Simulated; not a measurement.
## Geometry relaxation of Hf₅N₅O₂ (part 1 of 2)

System: Hf₅N₅O₂ (C2/m, 12 atoms in the cell).
Method: DFT PBEsol, scalar-relativistic, plane waves, PAW, no spin polarisation.

The structure derives from a Materials Project entry. It belongs to a series of runs on one base structure; here: the database's cell, atoms relaxed. Figures and captions count atoms from 1; the log counts them from 0 in places.

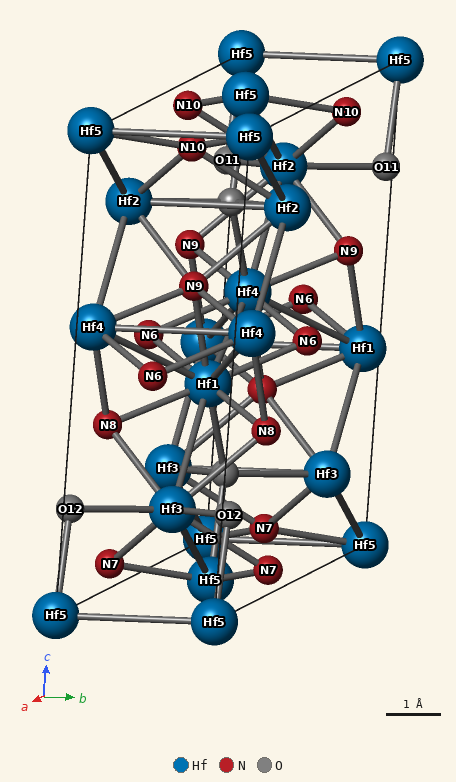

**Figure 1.** The structure as given in the input (ball-and-stick view of the cell 2 times as large as that of the calculation, set on its symmetry axes, seen slightly off an axis; atoms are numbered from 1 in the order of the input).

Input file:
```yaml
crystal:
  lattice:
    - [5.209571, -1.53374, 0.0]
    - [5.209571, 1.53374, 0.0]
    - [-2.432064, 0.0, 8.786681]
  atoms:
    - { symbol: Hf, position: [0.114046, 0.114046, 0.423353] }
    - { symbol: Hf, position: [0.702277, 0.702277, 0.806931] }
    - { symbol: Hf, position: [0.297723, 0.297723, 0.193069] }
    - { symbol: Hf, position: [0.885954, 0.885954, 0.576647] }
    - { symbol: Hf, position: [0.0, 0.0, 0.0] }
    - { symbol: "N", position: [0.5, 0.5, 0.5] }
    - { symbol: "N", position: [0.655282, 0.655282, 0.051894] }
    - { symbol: "N", position: [0.738538, 0.738538, 0.352093] }
    - { symbol: "N", position: [0.261462, 0.261462, 0.647907] }
    - { symbol: "N", position: [0.344718, 0.344718, 0.948106] }
    - { symbol: O, position: [0.044991, 0.044991, 0.787117] }
    - { symbol: O, position: [0.955009, 0.955009, 0.212883] }
basis:
  ecutwfc: 420
kpoints:
  mp_grid: { grid: [12, 12, 4] }
hamiltonian:
  xc: pbesol
scf:
  occupations: { method: gaussian, width: 0.1 }
output:
  forces: true
  stress: true
  eigenvalues: true
relax:
  adjacent_minimum: "off"
  f_tol: 0.01
  max_steps: 40
```

Launch command:
```bash
dft run input.yaml --threads 2 --pin off --max-ram 5120MiB --backend cpu --events-out ev --progress --plain --runs-dir out
```

Log:
```
Warning: output.stress: scf.convergence.dr2_threshold = 1e-7 eV (the SCF's general default) is looser than the 1.2e-9 eV advised for a printed stress (1e-10 eV for each atom of the cell: 12). What an SCF threshold leaves in a stress goes as its square root, and in the free energy as the threshold itself, and one threshold admits the most on a small cell: of the crystals measured, under no hybrid functional and no lock of the moments, on runs that ended without the residual-converged pass, on stresses that held no estimate of that error, the worst erred by over 100 MPa in a component at 1e-7 eV an atom and by under 5 at 1e-10. Every solve of this run answers to scf.convergence.dr2_threshold, and the tensor of one is reported: a single SCF on the reported geometry and on this run's grids (its basis.xc_grid and basis.ecutrho_ratio typed), with scf.convergence.dr2_threshold at 1.2e-9 eV or tighter, prints it and tightens no other solve. Else set scf.convergence.dr2_threshold to 1.2e-9 eV or tighter. The threshold is an SCF's pass mark: one that does not reach it within its budget of iterations ends unconverged, or closes short of it on a stop that the run arms, and scf.convergence.dr2_threshold's page says what that costs each kind of run
Engine: dft, aarch64-unknown-linux-gnu
Pseudopotentials: kind: paw
Pseudopotential: Hf, paw, valence charge 26, recommended cutoff 420 eV (normal), Hf.paw
Pseudopotential: N, paw, valence charge 5, recommended cutoff 420 eV (normal), N.paw
Pseudopotential: O, paw, valence charge 6, recommended cutoff 420 eV (normal), O.paw
Functional definition: PBEsol
  exchange = pbesol_x
  correlation = pbesol_c
Crystal: 12 atoms, lattice volume = 140.413 Å³
Basis set: ecut = 420 eV, 2739 PW (Γ), exchange–correlation on 80×80×128 points (8 copies of the dense FFT grid, shifted against one another)
Bands: 101, of which v1, the nominal top of the filled ones, is band 84 counted from 1 (83 counted from 0)
Symmetry: 4 space group operations
Space group: C2/m (ITA 12), of the structure as read, at distance tolerance 5.2e-5 Å
k-points: 164 of 576
Non-local potential: Hf, projectors of the file, l = 0: 3, l = 1: 2, l = 2: 2, l = 3: 3
Non-local potential: N, projectors of the file, l = 0: 2, l = 1: 2, l = 2: 1
Non-local potential: O, projectors of the file, l = 0: 2, l = 1: 2, l = 2: 1
PAW form: soft (Blöchl's): semilocal exchange-correlation on the pseudo side does not see the compensation charge
PAW frozen core: Hf, regenerated for the run's functional, and the local potential with it (the file was generated under x = pbe(κ = 0.804, μ = 0.2195149727645171), c = pbe(β = 0.06672455060314922))
PAW frozen core: N, regenerated for the run's functional, and the local potential with it (the file was generated under x = pbe(κ = 0.804, μ = 0.2195149727645171), c = pbe(β = 0.06672455060314922))
PAW frozen core: O, regenerated for the run's functional, and the local potential with it (the file was generated under x = pbe(κ = 0.804, μ = 0.2195149727645171), c = pbe(β = 0.06672455060314922))
PAW one-centre angular grid: Hf, 590 points (default); XC on 64 Gauss nodes
PAW one-centre angular grid: N, 110 points (default); XC on 64 Gauss nodes
PAW one-centre angular grid: O, 110 points (default); XC on 64 Gauss nodes
Initial density: superposition of atomic densities (neutral atoms: chi_scale 0, normalization atom), corrected by the library's trained network
Initial wavefunctions: pseudopotential atomic-orbital guess
Functional: x = pbesol(κ = 0.804, μ = 0.12345679012345678), c = pbesol(β = 0.046)
SCF iter   1: F=—  HF=-81025.333507 eV  |F-HF|=—  |Δ(HF+E_count)|=         —  Δρ=1.65e-2  dr2=3.76e-1  ethr=1.77e-3  ⟨swp⟩=4.8  Hψ=50636  notcnv=0  defer=320
preconditioner: auto → Kerker (q_TF=auto, 2.808 Å⁻¹)  [metal: Δε(μ)=0.004 eV  Ē_g=17.673 eV  σ=0.100 eV  W_gap=0.02  n_scr=58 (ndim 8)  ℏωp=39.3 eV  f_vac=0.008  D(μ)=1.26/eV (n_scr^D=6)]
SCF iter   2: F=—  HF=-81025.246572 eV  |F-HF|=—  |Δ(HF+E_count)|=   8.69e-2  Δρ=4.24e-3  dr2=2.92e-2  ethr=2.25e-4  ⟨swp⟩=2.0  Hψ=28817  notcnv=0  defer=1136
SCF iter   3: F=—  HF=-81025.241832 eV  |F-HF|=—  |Δ(HF+E_count)|=   4.74e-3  Δρ=2.21e-3  dr2=9.51e-3  ethr=1.75e-5  ⟨swp⟩=2.3  Hψ=20100  notcnv=0  defer=1136
SCF iter   4: F=—  HF=-81025.240586 eV  |F-HF|=—  |Δ(HF+E_count)|=   1.25e-3  Δρ=8.09e-4  dr2=1.40e-3  ethr=5.69e-6  ⟨swp⟩=2.0  Hψ=27832  notcnv=0  defer=1136
SCF iter   5: F=—  HF=-81025.239553 eV  |F-HF|=—  |Δ(HF+E_count)|=   1.03e-3  Δρ=3.68e-4  dr2=4.68e-4  ethr=8.38e-7  ⟨swp⟩=2.0  Hψ=28206  notcnv=0  defer=1366
SCF iter   6: F=—  HF=-81025.239496 eV  |F-HF|=—  |Δ(HF+E_count)|=   5.71e-5  Δρ=2.08e-4  dr2=1.37e-4  ethr=2.80e-7  ⟨swp⟩=2.0  Hψ=20235  notcnv=0  defer=1460
SCF iter   7: F=—  HF=-81025.239471 eV  |F-HF|=—  |Δ(HF+E_count)|=   2.49e-5  Δρ=7.28e-5  dr2=2.83e-5  ethr=8.22e-8  ⟨swp⟩=2.0  Hψ=25292  notcnv=0  defer=1498
SCF iter   8: F=—  HF=-81025.239468 eV  |F-HF|=—  |Δ(HF+E_count)|=   3.05e-6  Δρ=2.75e-5  dr2=3.89e-6  ethr=1.69e-8  ⟨swp⟩=2.0  Hψ=27897  notcnv=0  defer=1519
SCF iter   9: F=—  HF=-81025.239468 eV  |F-HF|=—  |Δ(HF+E_count)|=   6.13e-8  Δρ=2.02e-5  dr2=9.26e-7  ethr=1.50e-9  ⟨swp⟩=10.2  Hψ=76181  notcnv=0
SCF iter  10: F=-81025.239467 eV  HF=-81025.239467 eV  |F-HF|=3.12e-7  |Δ(HF+E_count)|=   1.00e-6  Δρ=9.21e-6  dr2=3.95e-7  ethr=5.55e-10  ⟨swp⟩=5.0  Hψ=55784  notcnv=0
SCF 1 converged in 10 iterations: F = -81025.239467 eV  dr2 = 3.95e-7
  greatest PAW one-centre occupation: 0.998 electrons in one spin orbital (limit 2), on the Hf atom at site 2 (counted from 0), in its partial waves of l = 3
relax step   1: F+E_penalty+E_count = -81025.23946693 eV  Δ(F+E_penalty+E_count) = +0.000e0 eV  max|allowed force component| = 4.797e-1 eV/Å  Δτ_max = 0.0000 Å  (10 SCF iters, dr2 threshold 2.50e-6 eV, accepted)
Initial density: handed on by an earlier stage of this run
Initial wavefunctions: those handed on with the density
iter 1 solved again at ethr=2.80e-5 eV; its pass at ethr=3.10e-3 eV (dr2=4.68e-2 eV) is discarded
SCF iter   1: F=—  HF=-81025.266072 eV  |F-HF|=—  |Δ(HF+E_count)|=         —  Δρ=5.64e-3  dr2=4.44e-2  ethr=2.80e-5  ⟨swp⟩=2.0  Hψ=41916  notcnv=0  defer=1790
preconditioner: auto → Kerker (q_TF=auto, 2.808 Å⁻¹)  [metal: Δε(μ)=0.048 eV  Ē_g=17.702 eV  σ=0.100 eV  W_gap=0.26  n_scr=58 (ndim 8)  ℏωp=39.3 eV  f_vac=0.008  D(μ)=1.01/eV (n_scr^D=2)]
SCF iter   2: F=—  HF=-81025.258544 eV  |F-HF|=—  |Δ(HF+E_count)|=   7.53e-3  Δρ=2.50e-3  dr2=8.93e-3  ethr=2.66e-5  ⟨swp⟩=2.0  Hψ=24691  notcnv=0  defer=1790
SCF iter   3: F=—  HF=-81025.256604 eV  |F-HF|=—  |Δ(HF+E_count)|=   1.94e-3  Δρ=8.93e-4  dr2=2.51e-3  ethr=5.35e-6  ⟨swp⟩=1.8  Hψ=17057  notcnv=0  defer=1790
SCF iter   4: F=—  HF=-81025.255986 eV  |F-HF|=—  |Δ(HF+E_count)|=   6.18e-4  Δρ=2.87e-4  dr2=4.37e-4  ethr=1.51e-6  ⟨swp⟩=2.0  Hψ=26435  notcnv=0  defer=1790
SCF iter   5: F=—  HF=-81025.255963 eV  |F-HF|=—  |Δ(HF+E_count)|=   2.34e-5  Δρ=1.72e-4  dr2=1.26e-4  ethr=2.62e-7  ⟨swp⟩=2.0  Hψ=28149  notcnv=0  defer=1790
SCF iter   6: F=—  HF=-81025.255893 eV  |F-HF|=—  |Δ(HF+E_count)|=   7.00e-5  Δρ=8.11e-5  dr2=3.96e-5  ethr=7.57e-8  ⟨swp⟩=2.0  Hψ=28171  notcnv=0  defer=1793
SCF iter   7: F=-81025.255884 eV  HF=-81025.255888 eV  |F-HF|=4.68e-6  |Δ(HF+E_count)|=   4.37e-6  Δρ=3.93e-5  dr2=5.34e-6  ethr=8.61e-9  ⟨swp⟩=9.6  Hψ=75403  notcnv=0
SCF 2 converged in 7 iterations: F = -81025.255884 eV  dr2 = 5.34e-6
relax step   2: F+E_penalty+E_count = -81025.25588351 eV  Δ(F+E_penalty+E_count) = -1.642e-2 eV  max|allowed force component| = 5.304e-1 eV/Å  Δτ_max = 0.0282 Å  (7 SCF iters, dr2 threshold 1.44e-5 eV, accepted)
SCF iter   1: F=—  HF=-81025.266285 eV  |F-HF|=—  |Δ(HF+E_count)|=         —  Δρ=2.01e-3  dr2=5.94e-3  ethr=3.24e-5  ⟨swp⟩=2.0  Hψ=31597  notcnv=0  defer=1761
preconditioner: auto → Kerker (q_TF=auto, 2.808 Å⁻¹)  [metal: Δε(μ)=0.023 eV  Ē_g=17.696 eV  σ=0.100 eV  W_gap=0.13  n_scr=58 (ndim 8)  ℏωp=39.3 eV  f_vac=0.008  D(μ)=1.14/eV (n_scr^D=2)]
SCF iter   2: F=—  HF=-81025.265206 eV  |F-HF|=—  |Δ(HF+E_count)|=   1.08e-3  Δρ=8.61e-4  dr2=1.11e-3  ethr=3.56e-6  ⟨swp⟩=1.9  Hψ=20162  notcnv=0  defer=1746
SCF iter   3: F=—  HF=-81025.264984 eV  |F-HF|=—  |Δ(HF+E_count)|=   2.22e-4  Δρ=3.14e-4  dr2=2.98e-4  ethr=6.64e-7  ⟨swp⟩=2.0  Hψ=24276  notcnv=0  defer=1746
SCF iter   4: F=—  HF=-81025.264913 eV  |F-HF|=—  |Δ(HF+E_count)|=   7.04e-5  Δρ=9.19e-5  dr2=2.79e-5  ethr=1.79e-7  ⟨swp⟩=2.0  Hψ=26264  notcnv=0  defer=1746
SCF iter   5: F=-81025.264900 eV  HF=-81025.264910 eV  |F-HF|=1.03e-5  |Δ(HF+E_count)|=   2.98e-6  Δρ=3.85e-5  dr2=5.25e-6  ethr=1.05e-8  ⟨swp⟩=9.6  Hψ=75325  notcnv=0
SCF 3 converged in 5 iterations: F = -81025.264900 eV  dr2 = 5.25e-6
relax step   3: F+E_penalty+E_count = -81025.26489998 eV  Δ(F+E_penalty+E_count) = -9.016e-3 eV  max|allowed force component| = 7.160e-2 eV/Å  Δτ_max = 0.0126 Å  (5 SCF iters, dr2 threshold 1.76e-5 eV, accepted)
SCF iter   1: F=—  HF=-81025.266100 eV  |F-HF|=—  |Δ(HF+E_count)|=         —  Δρ=6.18e-4  dr2=6.67e-4  ethr=1.03e-5  ⟨swp⟩=2.0  Hψ=27441  notcnv=0  defer=81
preconditioner: auto → Kerker (q_TF=auto, 2.808 Å⁻¹)  [metal: Δε(μ)=0.019 eV  Ē_g=17.697 eV  σ=0.100 eV  W_gap=0.11  n_scr=58 (ndim 8)  ℏωp=39.3 eV  f_vac=0.008  D(μ)=1.11/eV (n_scr^D=2)]
SCF iter   2: F=—  HF=-81025.265997 eV  |F-HF|=—  |Δ(HF+E_count)|=   1.02e-4  Δρ=3.49e-4  dr2=2.62e-4  ethr=3.99e-7  ⟨swp⟩=1.3  Hψ=19248  notcnv=0  defer=97
SCF iter   3: F=—  HF=-81025.265844 eV  |F-HF|=—  |Δ(HF+E_count)|=   1.53e-4  Δρ=1.30e-4  dr2=6.40e-5  ethr=1.57e-7  ⟨swp⟩=2.0  Hψ=23131  notcnv=0  defer=97
SCF iter   4: F=—  HF=-81025.265829 eV  |F-HF|=—  |Δ(HF+E_count)|=   1.51e-5  Δρ=5.25e-5  dr2=1.39e-5  ethr=3.83e-8  ⟨swp⟩=2.0  Hψ=23794  notcnv=0  defer=97
SCF iter   5: F=—  HF=-81025.265827 eV  |F-HF|=—  |Δ(HF+E_count)|=   1.99e-6  Δρ=3.42e-5  dr2=6.16e-6  ethr=8.33e-9  ⟨swp⟩=2.6  Hψ=27281  notcnv=0  defer=97
SCF iter   6: F=—  HF=-81025.265826 eV  |F-HF|=—  |Δ(HF+E_count)|=   1.10e-6  Δρ=1.33e-5  dr2=1.23e-6  ethr=3.69e-9  ⟨swp⟩=2.1  Hψ=19364  notcnv=0  defer=97
SCF iter   7: F=-81025.265826 eV  HF=-81025.265826 eV  |F-HF|=2.78e-7  |Δ(HF+E_count)|=   1.28e-7  Δρ=8.62e-6  dr2=2.94e-7  ethr=1.92e-10  ⟨swp⟩=7.7  Hψ=72080  notcnv=0
SCF 4 converged in 7 iterations: F = -81025.265826 eV  dr2 = 2.94e-7
relax step   4: F+E_penalty+E_count = -81025.26582573 eV  Δ(F+E_penalty+E_count) = -9.257e-4 eV  max|allowed force component| = 2.349e-2 eV/Å  Δτ_max = 0.0060 Å  (7 SCF iters, dr2 threshold 3.20e-7 eV, accepted)
SCF iter   1: F=—  HF=-81025.266062 eV  |F-HF|=—  |Δ(HF+E_count)|=         —  Δρ=3.09e-4  dr2=9.86e-5  ethr=5.50e-7  ⟨swp⟩=2.0  Hψ=30967  notcnv=0
preconditioner: auto → Kerker (q_TF=auto, 2.808 Å⁻¹)  [metal: Δε(μ)=0.020 eV  Ē_g=17.698 eV  σ=0.100 eV  W_gap=0.11  n_scr=58 (ndim 8)  ℏωp=39.3 eV  f_vac=0.008  D(μ)=1.11/eV (n_scr^D=2)]
SCF iter   2: F=—  HF=-81025.265955 eV  |F-HF|=—  |Δ(HF+E_count)|=   1.06e-4  Δρ=1.57e-4  dr2=3.21e-5  ethr=5.90e-8  ⟨swp⟩=1.0  Hψ=19188  notcnv=0
SCF iter   3: F=—  HF=-81025.265950 eV  |F-HF|=—  |Δ(HF+E_count)|=   4.98e-6  Δρ=3.72e-5  dr2=7.90e-6  ethr=1.92e-8  ⟨swp⟩=1.4  Hψ=15327  notcnv=0
SCF iter   4: F=—  HF=-81025.265949 eV  |F-HF|=—  |Δ(HF+E_count)|=   1.08e-6  Δρ=1.76e-5  dr2=1.67e-6  ethr=4.73e-9  ⟨swp⟩=2.0  Hψ=16437  notcnv=0
SCF iter   5: F=—  HF=-81025.265949 eV  |F-HF|=—  |Δ(HF+E_count)|=   2.38e-7  Δρ=7.84e-6  dr2=2.13e-7  ethr=1.00e-9  ⟨swp⟩=2.0  Hψ=18947  notcnv=0
SCF iter   6: F=-81025.265949 eV  HF=-81025.265949 eV  |F-HF|=9.35e-8  |Δ(HF+E_count)|=   3.47e-8  Δρ=4.33e-6  dr2=6.34e-8  ethr=5.99e-11  ⟨swp⟩=8.5  Hψ=71368  notcnv=0
SCF 5 converged in 6 iterations: F = -81025.265949 eV  dr2 = 6.34e-8
relax step   5: F+E_penalty+E_count = -81025.26594889 eV  Δ(F+E_penalty+E_count) = -1.232e-4 eV  max|allowed force component| = 6.447e-3 eV/Å  Δτ_max = 0.0019 Å  (6 SCF iters, accepted)
```

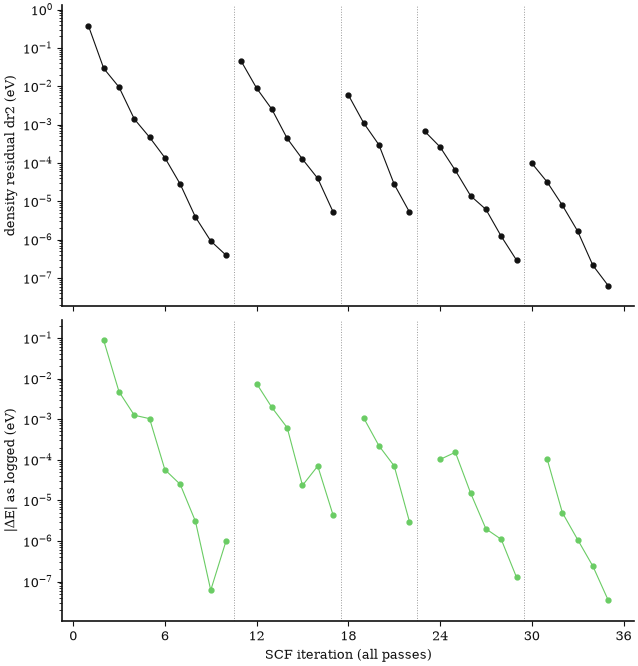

**Figure 2.** Convergence of the self-consistent field: density residual dr2 and size of the energy change against the SCF iteration. The dotted lines part the SCF passes of the relaxation: geometry steps, rejected trials and re-solves on a re-selected basis. The 5 passes take 5 to 10 iterations each, 35 in all.

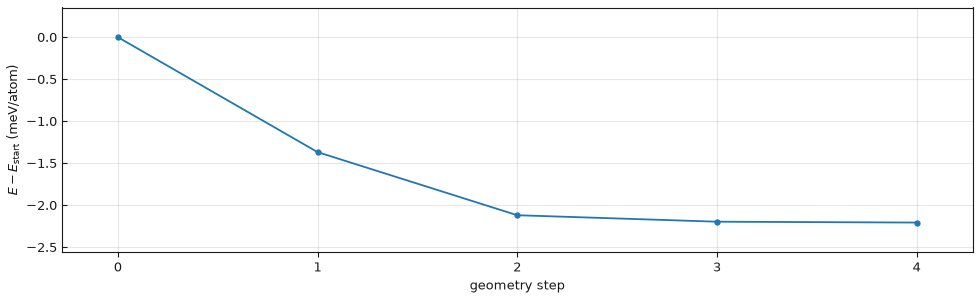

**Figure 3.** Progress of the relaxation, step by step (the first geometry is step 0 here and step 1 in the log).

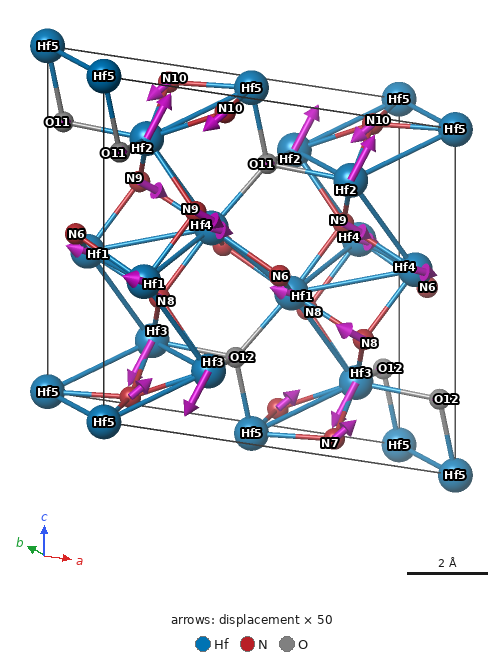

**Figure 4.** The starting structure with the displacements as pink arrows, magnified 50 times (ball-and-stick view of the cell 2 times as large as that of the calculation, set on its symmetry axes, seen slightly off an axis). The largest moves, 0.026 Å, are those of Hf2 and Hf3. By element the largest moves are Hf 0.026 Å, N 0.019 Å, O 0.005 Å. The cell doesn't change. Distances before and after: Hf2–N10 2.279 → 2.250 Å, Hf1–Hf4 3.062 → 3.036 Å, Hf2–N9 2.305 → 2.328 Å, Hf1–Hf3 3.196 → 3.217 Å. The space group stays C2/m (No. 12). Over 4 geometry steps the energy falls by 2.2 meV per atom. The largest force component goes from 0.48 to 0.0064 eV/Å. (Atoms are counted from 1 in the order of the input.)

Run time: the PBEsol relaxation behind this (12 atoms in its input) took 6.3 min (wall time) on 2 threads of Arm Neoverse V1, with a peak memory of 1.7 GiB. The host was shared with other jobs. The program was a development build.
